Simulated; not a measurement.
# Atoms in MgTe

MgTe, cubic, space group Fm3̄m (No. 225), with a = 5.846 Å. Cell and atoms were relaxed with LDA.

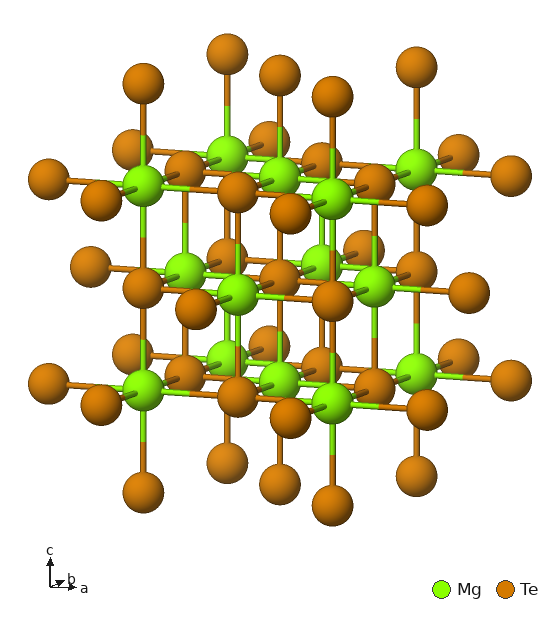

Atoms beyond the cell are drawn where they complete the neighbours of those inside.

**How many Te atoms surround each Mg, and how are they arranged?** Six Te, at the corners of a regular octahedron, 2.92 Å away.

**And seen from Te: to which atoms is it bound?** To six Mg.

**Which formula do these two numbers give?** Each Mg has 6 bonds to Te and each Te has 6 to Mg, so there is 6/6 = 1 Te for each Mg: MgTe.

MgTe normally takes another structure (P6₃mc).

Measured cost: 4.8 s on 2 threads of Intel Xeon Platinum 8375C at 2.90GHz (Ice Lake), shared host (cell relaxation, LDA, MgTe, 2 atoms, k-mesh 10×10×10, cutoff 420 eV).
